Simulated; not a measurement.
# Ge(CN)2H2 (C2H2GeN2): one molecule under many settings

How do the results and run time of Ge(CN)2H2 (C2H2GeN2) respond when the settings are drawn wide?

Method: the settings change from run to run; program: unnamed code, Gaussian basis.

## 1. The geometry

An earlier r2SCAN-D4/def2-SVP relaxation fixed the geometry.

7 atoms, charge 0, spin multiplicity 1.

Atoms are counted from 1 here; the program's logs count them from 0.

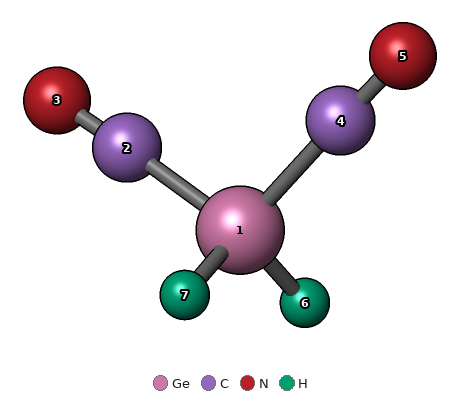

The structure; germanium pink, carbon purple, nitrogen red, hydrogen teal; atoms are numbered from 1 in the order of the file.

Coordinates:

```
Ge   -0.49819    0.01361   -0.35647
C    -0.45328   -0.01359    1.55838
N    -0.46722   -0.02300    2.72226
C     1.32694   -0.01422   -0.93753
N     2.42604   -0.03034   -1.32043
H    -1.14179    1.31491   -0.81451
H    -1.19250   -1.24737   -0.85171
```

## 2. PBEsol/def2-TZVPP

Set apart from the defaults: density fitting with def2-universal-jkfit, a grid of angular degree 23, D3(BJ) with three-body dispersion.

in.yaml

```yaml
crystal:
  periodic: [false, false, false]
  atoms:
    - {symbol: Ge, position_ang: [-0.498186, 0.013607, -0.356473]}
    - {symbol: C, position_ang: [-0.453279, -0.013593, 1.558378]}
    - {symbol: N, position_ang: [-0.467219, -0.022997, 2.722258]}
    - {symbol: C, position_ang: [1.326944, -0.014216, -0.937525]}
    - {symbol: N, position_ang: [2.426037, -0.030344, -1.320432]}
    - {symbol: H, position_ang: [-1.141794, 1.314908, -0.814510]}
    - {symbol: H, position_ang: [-1.192504, -1.247365, -0.851707]}
basis:
  gaussian: {orbitals: def2-TZVPP, fitting: {mean_field: def2-universal-jkfit}, final_grid: {core_spheres: 8, valence_spheres: 7, degree: 23}}
hamiltonian: {xc: {name: PBEsol}, dispersion: d3bjatm}
output: {forces: true}
```

Command:

```
$ dft run in.yaml --threads 2 --pin off --events-out ev --progress --plain --max-ram 4352MiB
```

Log:

```text
Functional definition: PBEsol
  name "PBEsol"
  cite "Perdew et al., Phys. Rev. Lett. 100, 136406 (2008) doi:10.1103/PhysRevLett.100.136406"
  cite "Perdew, Burke & Ernzerhof, Phys. Rev. Lett. 77, 3865 (1996) doi:10.1103/PhysRevLett.77.3865"
  parent pbesol
  exchange = pbesol_x
  correlation = pbesol_c
606 factors; integrals over basis functions are off by at most 1.1e0 eV
mean field evaluation 1: about -61519.3022 eV, gradient 7.5e1 eV
mean field evaluation 2: about -61451.2331 eV, gradient 1.8e2 eV
mean field evaluation 4: about -61528.8150 eV, gradient 2.3e1 eV
mean field evaluation 8: about -61529.8368 eV, gradient 9.6e-2 eV
mean field -61529.83393373 eV, -2261.1796906454 hartree, gradient 4.5e-5 eV, S^2 0.000000; 0 other end points of the search recorded, 0 dependent functions left out
the calculation of the forces begins
reference -61529.83397198 eV, -2261.1796920510 hartree; 30, 30 occupied and 170, 170 virtual orbitals, 606 factors
Total energy: -61529.89943826 eV, -2261.1820978924 hartree
Atom 0 at    -0.498186     0.013607    -0.356473 Å, force     0.193228    -0.008404     0.134659 eV/Å
Atom 1 at    -0.453279    -0.013593     1.558378 Å, force    -0.006579     0.008147     0.032472 eV/Å
Atom 2 at    -0.467219    -0.022997     2.722258 Å, force     0.005048    -0.004205    -0.120907 eV/Å
Atom 3 at     1.326944    -0.014216    -0.937525 Å, force     0.032523    -0.000363    -0.004132 eV/Å
Atom 4 at     2.426037    -0.030344    -1.320432 Å, force    -0.115379     0.001582     0.035854 eV/Å
Atom 5 at    -1.141794     1.314908    -0.814510 Å, force    -0.051908     0.127256    -0.037428 eV/Å
Atom 6 at    -1.192504    -1.247365    -0.851707 Å, force    -0.056932    -0.124013    -0.040517 eV/Å
Dipole moment:    -0.687597     0.018631    -0.492211 e Å
```

Wall time 1.2 s (2 threads of Arm Neoverse V2, shared host).

Largest force 0.236 eV/Å, dipole 4.06 D.

## 3. PBE0/x2c-TZVPPall

Options: unrestricted orbitals, the search for lower states set to off.

in.yaml: that of step 2 with these lines changed.

```diff
@@ -11,4 +11,5 @@
 basis:
-  gaussian: {orbitals: def2-TZVPP, fitting: {mean_field: def2-universal-jkfit}, final_grid: {core_spheres: 8, valence_spheres: 7, degree: 23}}
-hamiltonian: {xc: {name: PBEsol}, dispersion: d3bjatm}
-output: {forces: true}
+  gaussian: {orbitals: x2c-TZVPPall}
+magnetization: {spin_polarized: true, initial_magnetization: 0}
+hamiltonian: {xc: {name: PBE0}}
+scf: {lower_state_search: off}
```

Same command.

Log:

```text
Functional definition: PBE0
  name "PBE0"
  cite "Adamo & Barone, J. Chem. Phys. 110, 6158 (1999) doi:10.1063/1.478522"
  cite "Perdew, Burke & Ernzerhof, Phys. Rev. Lett. 77, 3865 (1996) doi:10.1103/PhysRevLett.77.3865"
  parent pbe
  parameter a = 0.25
  parameter kappa = 0.804
  parameter beta = 0.06672455060314922
  exchange = (1 - a)*pbe_x(kappa = kappa, mu = beta*pi^2/3) + a*exact_x
  correlation = pbe_c(beta = beta)
these checks for a lower state are left out or cut short: stability, starts, cluster_reference, orbital_swaps, neighbouring_geometries, increment
1210 factors; their error is unknown
mean field evaluation 1: about -62179.8582 eV, gradient 4.4e1 eV
mean field evaluation 2: about -62158.1245 eV, gradient 8.1e1 eV
mean field evaluation 4: about -62187.4548 eV, gradient 4.6e0 eV
mean field evaluation 8: about -62187.6830 eV, gradient 2.0e-1 eV
mean field evaluation 16: about -62187.6831 eV, gradient 4.2e-5 eV
mean field -62187.68307971 eV, -2285.3552008540 hartree, gradient 5.5e-6 eV, S^2 0.000000; 0 other end points of the search recorded, 0 dependent functions left out
reference -62187.68310764 eV, -2285.3552018801 hartree; 30, 30 occupied and 170, 170 virtual orbitals, 1210 factors
Total energy: -62187.68310764 eV, -2285.3552018801 hartree
Relativity: scalar
Checks for a lower state left out: stability, starts, cluster_reference, orbital_swaps, neighbouring_geometries, increment
```

Run time: 3.4 s. Hardware: 2 threads of Arm Neoverse V2, shared host.

⟨S²⟩ 0.000.

## 4. wPBEh/def2-TZVPP

Options: the search for lower states set to full.

in.yaml: that of step 3 with these lines changed.

```diff
@@ -11,5 +11,5 @@
 basis:
-  gaussian: {orbitals: x2c-TZVPPall}
-magnetization: {spin_polarized: true, initial_magnetization: 0}
-hamiltonian: {xc: {name: PBE0}}
-scf: {lower_state_search: off}
+  gaussian: {orbitals: def2-TZVPP}
+hamiltonian: {xc: {name: wPBEh}}
+scf: {lower_state_search: full}
+output: {forces: true}
```

Launched as before.

Log:

```text
Functional definition: wPBEh
  name "wPBEh"
  cite "Heyd, Scuseria & Ernzerhof, J. Chem. Phys. 118, 8207 (2003) doi:10.1063/1.1564060"
  cite "Krukau, Vydrov, Izmaylov & Scuseria, J. Chem. Phys. 125, 224106 (2006) doi:10.1063/1.2404663"
  cite "Heyd & Scuseria, J. Chem. Phys. 120, 7274 (2004) doi:10.1063/1.1668634"
  cite "Ernzerhof & Perdew, J. Chem. Phys. 109, 3313 (1998) doi:10.1063/1.476928"
  cite "Perdew, Burke & Ernzerhof, Phys. Rev. Lett. 77, 3865 (1996) doi:10.1103/PhysRevLett.77.3865"
  parent pbe
  parameter a = 0.25
  parameter omega = 0.11/bohr
  exchange = wpbe_x - a*pbe_x_sr(omega) + a*exact_x_sr(omega)
  correlation = pbe_c
1189 factors; their error is unknown
90 factors; integrals over basis functions are off by at most 3.7e-7 eV
mean field evaluation 1: about -61583.8481 eV, gradient 6.5e1 eV
mean field evaluation 2: about -61554.6094 eV, gradient 1.3e2 eV
mean field evaluation 4: about -61591.9506 eV, gradient 8.2e0 eV
mean field evaluation 8: about -61592.0719 eV, gradient 1.3e-1 eV
mean field evaluation 16: about -61592.3602 eV, gradient 3.3e-4 eV
mean field -61592.36018091 eV, -2263.4774878473 hartree, gradient 2.2e-5 eV, S^2 0.000000; 0 other end points of the search recorded, 0 dependent functions left out
the calculation of the forces begins
reference -61592.36021723 eV, -2263.4774891819 hartree; 30, 30 occupied and 170, 170 virtual orbitals, 1189 factors
Total energy: -61592.36021723 eV, -2263.4774891819 hartree
Atom 0 at    -0.498186     0.013607    -0.356473 Å, force     0.002350    -0.002630    -0.001324 eV/Å
Atom 1 at    -0.453279    -0.013593     1.558378 Å, force    -0.022309    -0.004666     1.602197 eV/Å
Atom 2 at    -0.467219    -0.022997     2.722258 Å, force     0.020795     0.007615    -1.614508 eV/Å
Atom 3 at     1.326944    -0.014216    -0.937525 Å, force     1.515884    -0.022193    -0.517685 eV/Å
Atom 4 at     2.426037    -0.030344    -1.320432 Å, force    -1.526665     0.022327     0.524810 eV/Å
Atom 5 at    -1.141794     1.314908    -0.814510 Å, force     0.005188     0.007843     0.003026 eV/Å
Atom 6 at    -1.192504    -1.247365    -0.851707 Å, force     0.004757    -0.008295     0.003485 eV/Å
Dipole moment:    -0.702242     0.018968    -0.502784 e Å
```

Run time: 4.7 s. Hardware: 2 threads of Arm Neoverse V2, shared host.

Largest force 1.615 eV/Å, dipole 4.15 D.

## 5. PBE-QIDH/STO-3G

in.yaml: that of step 4 with these lines changed.

```diff
@@ -11,5 +11,5 @@
 basis:
-  gaussian: {orbitals: def2-TZVPP}
-hamiltonian: {xc: {name: wPBEh}}
-scf: {lower_state_search: full}
+  gaussian: {orbitals: STO-3G}
+hamiltonian: {xc: {name: PBE-QIDH}}
+scf: {omitted_lower_state_checks: [starts]}
 output: {forces: true}
```

Same command.

Log:

```text
Functional definition: PBE-QIDH
  name "PBE-QIDH"
  cite "Brémond, Sancho-García, Pérez-Jiménez & Adamo, J. Chem. Phys. 141, 031101 (2014) doi:10.1063/1.4890314"
  cite "Perdew, Burke & Ernzerhof, Phys. Rev. Lett. 77, 3865 (1996) doi:10.1103/PhysRevLett.77.3865"
  parameter a = 3^(-1/3)
  parameter c = 1/3
  exchange = (1 - a)*pbe_x + a*exact_x
  correlation = (1 - c)*pbe_c + c*(mp2_os + mp2_ss)
these checks for a lower state are left out or cut short: starts
480 factors; integrals over basis functions are off by at most 5.9e-5 eV
mean field evaluation 1: about -60857.1967 eV, gradient 4.5e1 eV
mean field evaluation 2: about -60857.1660 eV, gradient 4.5e1 eV
mean field evaluation 4: about -60862.6926 eV, gradient 2.0e0 eV
mean field evaluation 8: about -60862.7125 eV, gradient 2.7e-2 eV
mean field -60862.71250152 eV, -2236.6634302025 hartree, gradient 8.0e-6 eV, S^2 0.000000; 0 other end points of the search recorded, 0 dependent functions left out
13 core orbitals not correlated: weight in the atoms' cores, before any rotation towards them, 1.000 or more for the frozen orbitals, at most 0.000 for the correlated occupied ones
reference -60862.71250634 eV, -2236.6634303798 hartree; 17, 17 occupied and 10, 10 virtual orbitals, 480 factors
second order -11.13460761 eV of doubles, -0.00000000 eV of singles
the calculation of the forces begins
mean field evaluation 16: about -60862.7500 eV, gradient 2.4e-1 eV
Total energy: -60866.42404221 eV, -2236.7998268073 hartree
Atom 0 at    -0.498186     0.013607    -0.356473 Å, force     0.438287    -0.017067     0.307235 eV/Å
Atom 1 at    -0.453279    -0.013593     1.558378 Å, force    -0.112109     0.073825    -5.853903 eV/Å
Atom 2 at    -0.467219    -0.022997     2.722258 Å, force    -0.003295    -0.042693     4.104598 eV/Å
Atom 3 at     1.326944    -0.014216    -0.937525 Å, force    -5.576195     0.084790     1.787682 eV/Å
Atom 4 at     2.426037    -0.030344    -1.320432 Å, force     3.886390    -0.057782    -1.319374 eV/Å
Atom 5 at    -1.141794     1.314908    -0.814510 Å, force     0.655465    -1.438774     0.465928 eV/Å
Atom 6 at    -1.192504    -1.247365    -0.851707 Å, force     0.711456     1.397700     0.507835 eV/Å
Dipole moment:    -0.633049     0.017095    -0.453175 e Å
Checks for a lower state left out: starts
```

Wall time 1.6 s (2 threads of Arm Neoverse V2, shared host).

Largest force 5.856 eV/Å, dipole 3.74 D.

## 6. BHLYP/cc-pVTZ-DK

Set apart from the defaults: charge -1, multiplicity 2, atoms shaken by 0.08 Å, a grid of angular degree 11, D4 dispersion.

in.yaml

```yaml
crystal:
  periodic: [false, false, false]
  atoms:
    - {symbol: Ge, position_ang: [-0.644754, -0.080819, -0.379314]}
    - {symbol: C, position_ang: [-0.476841, -0.040021, 1.663956]}
    - {symbol: N, position_ang: [-0.403993, 0.137301, 2.766468]}
    - {symbol: C, position_ang: [1.423557, -0.085277, -0.866979]}
    - {symbol: N, position_ang: [2.493936, -0.193187, -1.411697]}
    - {symbol: H, position_ang: [-1.041572, 1.398634, -0.755597]}
    - {symbol: H, position_ang: [-1.285326, -1.219097, -0.731222]}
basis:
  gaussian: {orbitals: cc-pVTZ-DK, final_grid: {core_spheres: 5, valence_spheres: 4, degree: 11}}
total_charge: -1
magnetization: {spin_polarized: true, initial_magnetization: 1}
hamiltonian: {xc: {name: BHLYP}, dispersion: d4}
output: {forces: true}
```

The command is unchanged.

Log:

```text
Functional definition: BHLYP
  name "BHLYP"
  cite "Becke, J. Chem. Phys. 98, 1372 (1993) doi:10.1063/1.464304"
  cite "Becke, Phys. Rev. A 38, 3098 (1988) doi:10.1103/PhysRevA.38.3098"
  cite "Lee, Yang & Parr, Phys. Rev. B 37, 785 (1988) doi:10.1103/PhysRevB.37.785"
  parameter a = 0.5
  exchange = (1 - a)*b88_x + a*exact_x
  correlation = lyp_c
1373 factors; their error is unknown
mean field evaluation 1: about -62190.6650 eV, gradient 3.2e1 eV
mean field evaluation 2: about -62183.9076 eV, gradient 5.1e1 eV
mean field evaluation 4: about -62195.2159 eV, gradient 3.2e0 eV
mean field evaluation 8: about -62195.2694 eV, gradient 4.8e-1 eV
mean field evaluation 16: about -62195.8257 eV, gradient 1.2e-2 eV
mean field evaluation 32: about -62195.8257 eV, gradient 3.7e-5 eV
mean field -62195.82574943 eV, -2285.6544384468 hartree, gradient 3.7e-5 eV, S^2 0.758888; 4 other end points of the search recorded, 0 dependent functions left out
the calculation of the forces begins
reference -62195.82595822 eV, -2285.6544461197 hartree; 31, 30 occupied and 160, 161 virtual orbitals, 1373 factors
Total energy: -62196.03954453 eV, -2285.6622952716 hartree
Relativity: scalar
Atom 0 at    -0.644754    -0.080819    -0.379314 Å, force     1.909331     4.430237     0.924739 eV/Å
Atom 1 at    -0.476841    -0.040021     1.663956 Å, force    -0.072626    -0.364115    -4.925992 eV/Å
Atom 2 at    -0.403993     0.137301     2.766468 Å, force     0.201165     0.296671     3.573257 eV/Å
Atom 3 at     1.423557    -0.085277    -0.866979 Å, force     5.636620    -0.046697    -1.181538 eV/Å
Atom 4 at     2.493936    -0.193187    -1.411697 Å, force    -4.896091     0.234666     1.886300 eV/Å
Atom 5 at    -1.041572     1.398634    -0.755597 Å, force    -0.178580    -1.248270     0.349498 eV/Å
Atom 6 at    -1.285326    -1.219097    -0.731222 Å, force    -2.599819    -3.302493    -0.626265 eV/Å
Dipole moment:    -0.857624    -0.074260    -0.274981 e Å
```

Wall time 11 s (2 threads of Arm Neoverse V2, shared host); peak memory 0.63 GiB.

Largest force 5.759 eV/Å, ⟨S²⟩ 0.759.

## 7. wB97X/def2-TZVP

Set apart from the defaults: charge +1, multiplicity 2, restricted open-shell orbitals, the search for lower states set to off.

in.yaml

```yaml
crystal:
  periodic: [false, false, false]
  atoms:
    - {symbol: Ge, position_ang: [-0.498186, 0.013607, -0.356473]}
    - {symbol: C, position_ang: [-0.453279, -0.013593, 1.558378]}
    - {symbol: N, position_ang: [-0.467219, -0.022997, 2.722258]}
    - {symbol: C, position_ang: [1.326944, -0.014216, -0.937525]}
    - {symbol: N, position_ang: [2.426037, -0.030344, -1.320432]}
    - {symbol: H, position_ang: [-1.141794, 1.314908, -0.814510]}
    - {symbol: H, position_ang: [-1.192504, -1.247365, -0.851707]}
basis:
  gaussian: {orbitals: def2-TZVP}
total_charge: 1
magnetization: {spin_polarized: false, initial_magnetization: 1}
hamiltonian: {xc: {name: wB97X}}
scf: {lower_state_search: off}
output: {forces: true}
```

Launched as before.

Log:

```text
Functional definition: wB97X
  name "wB97X"
  cite "Chai & Head-Gordon, J. Chem. Phys. 128, 084106 (2008) doi:10.1063/1.2834918"
  cite "Becke, J. Chem. Phys. 107, 8554 (1997) doi:10.1063/1.475007"
  parameter omega = 0.3/bohr
  parameter cx = 0.157706
  parameter cx1 = 0.726479
  parameter cx2 = 1.04760
  parameter cx3 = -5.70635
  parameter cx4 = 13.2794
  parameter css1 = -4.33879
  parameter css2 = 18.2308
  parameter css3 = -31.7430
  parameter css4 = 17.2901
  parameter cos1 = 2.37031
  parameter cos2 = -11.3995
  parameter cos3 = 6.58405
  parameter cos4 = -3.78132
  # The coefficients of nought are those of the uniform gas.
  exchange = spin_sum(e_x_unif_sr(omega)*poly(b97_u_x, 1 - cx, cx1, cx2, cx3, cx4)) + cx*exact_x_sr(omega)
      + exact_x_lr(omega)
  correlation = spin_sum(e_c_pw_same_spin*poly(b97_u_same, 1, css1, css2, css3, css4))
      + integral(e_c_pw_opposite_spin*poly(b97_u_opposite, 1, cos1, cos2, cos3, cos4))
these checks for a lower state are left out or cut short: stability, starts, cluster_reference, orbital_swaps, neighbouring_geometries, increment
1147 factors; their error is unknown
244 factors; integrals over basis functions are off by at most 2.5e-5 eV
mean field evaluation 1: about -61577.6810 eV, gradient 7.7e1 eV
mean field evaluation 2: about -61551.1573 eV, gradient 1.3e2 eV
mean field evaluation 4: about -61591.9001 eV, gradient 6.6e0 eV
mean field evaluation 8: about -61592.0598 eV, gradient 6.6e-1 eV
mean field evaluation 16: about -61592.2404 eV, gradient 4.5e-3 eV
mean field evaluation 32: about -61592.2404 eV, gradient 4.3e-4 eV
mean field -61592.24043996 eV, -2263.4730874484 hartree, gradient 6.3e-6 eV, S^2 0.750000; 0 other end points of the search recorded, 0 dependent functions left out
the calculation of the forces begins
reference -61592.24041079 eV, -2263.4730863765 hartree; 30, 29 occupied and 154, 155 virtual orbitals, 1147 factors
Total energy: -61592.24041079 eV, -2263.4730863765 hartree
Atom 0 at    -0.498186     0.013607    -0.356473 Å, force     0.555389    -0.019665     0.348665 eV/Å
Atom 1 at    -0.453279    -0.013593     1.558378 Å, force     0.004106     0.013242    -0.744119 eV/Å
Atom 2 at    -0.467219    -0.022997     2.722258 Å, force     0.009210    -0.008225     0.510410 eV/Å
Atom 3 at     1.326944    -0.014216    -0.937525 Å, force    -0.633280     0.010412     0.237582 eV/Å
Atom 4 at     2.426037    -0.030344    -1.320432 Å, force     0.398496    -0.006430    -0.131527 eV/Å
Atom 5 at    -1.141794     1.314908    -0.814510 Å, force    -0.161932     0.249929    -0.107413 eV/Å
Atom 6 at    -1.192504    -1.247365    -0.851707 Å, force    -0.171989    -0.239262    -0.113597 eV/Å
Dipole moment:    -0.511986     0.013216    -0.344930 e Å
Checks for a lower state left out: stability, starts, cluster_reference, orbital_swaps, neighbouring_geometries, increment
```

It took 17 s on 2 threads of Arm Neoverse V2, shared host.

Largest force 0.744 eV/Å.

## 8. LC-wPBE/pcseg-2

Options: density fitting with def2-universal-jkfit, a point charge of 2.00 e beside it.

in.yaml: that of step 7 with these lines changed.

```diff
@@ -11,7 +11,4 @@
 basis:
-  gaussian: {orbitals: def2-TZVP}
-total_charge: 1
-magnetization: {spin_polarized: false, initial_magnetization: 1}
-hamiltonian: {xc: {name: wB97X}}
-scf: {lower_state_search: off}
+  gaussian: {orbitals: pcseg-2, fitting: {mean_field: def2-universal-jkfit}, point_charges: [{charge: 2.00, position_ang: [5.334, 0.583, 0.244]}]}
+hamiltonian: {xc: {name: LC-wPBE}}
 output: {forces: true}
```

Launched as before.

Log:

```text
Functional definition: LC-wPBE
  name "LC-wPBE"
  cite "Vydrov & Scuseria, J. Chem. Phys. 125, 234109 (2006) doi:10.1063/1.2409292"
  cite "Heyd & Scuseria, J. Chem. Phys. 120, 7274 (2004) doi:10.1063/1.1668634"
  cite "Ernzerhof & Perdew, J. Chem. Phys. 109, 3313 (1998) doi:10.1063/1.476928"
  cite "Perdew, Burke & Ernzerhof, Phys. Rev. Lett. 77, 3865 (1996) doi:10.1103/PhysRevLett.77.3865"
  parent pbe
  parameter omega = 0.4/bohr
  exchange = pbe_x_sr(omega) + exact_x_lr(omega)
  correlation = pbe_c
606 factors; integrals over basis functions are off by at most 1.2e0 eV
606 factors; integrals over basis functions are off by at most 3.1e-5 eV
mean field evaluation 1: about -61587.4466 eV, gradient 6.7e1 eV
mean field evaluation 2: about -61580.8885 eV, gradient 8.9e1 eV
mean field evaluation 4: about -61596.5463 eV, gradient 3.6e0 eV
mean field evaluation 8: about -61596.5737 eV, gradient 1.7e-1 eV
mean field evaluation 16: about -61596.5737 eV, gradient 5.3e-5 eV
mean field -61596.57372828 eV, -2263.6323328571 hartree, gradient 5.3e-5 eV, S^2 0.000000; 0 other end points of the search recorded, 0 dependent functions left out
the calculation of the forces begins
reference -61596.57372829 eV, -2263.6323328574 hartree; 30, 30 occupied and 161, 161 virtual orbitals, 606 factors
Total energy: -61596.57372829 eV, -2263.6323328574 hartree
Atom 0 at    -0.498186     0.013607    -0.356473 Å, force    -1.714869    -0.063138     0.287194 eV/Å
Atom 1 at    -0.453279    -0.013593     1.558378 Å, force     0.212277    -0.000349     2.049460 eV/Å
Atom 2 at    -0.467219    -0.022997     2.722258 Å, force     0.139425     0.027684    -2.413321 eV/Å
Atom 3 at     1.326944    -0.014216    -0.937525 Å, force     2.810333    -0.086164    -1.072562 eV/Å
Atom 4 at     2.426037    -0.030344    -1.320432 Å, force    -1.191915     0.351425     1.705895 eV/Å
Atom 5 at    -1.141794     1.314908    -0.814510 Å, force     0.303585    -0.155323     0.018484 eV/Å
Atom 6 at    -1.192504    -1.247365    -0.851707 Å, force     0.303296     0.161462     0.021004 eV/Å
Dipole moment:    -1.458500    -0.036100    -0.440279 e Å
```

Run time: 2.9 s. Hardware: 2 threads of Arm Neoverse V2, shared host.

Largest force 3.009 eV/Å, dipole 7.32 D.

[end of part 1 of 2]
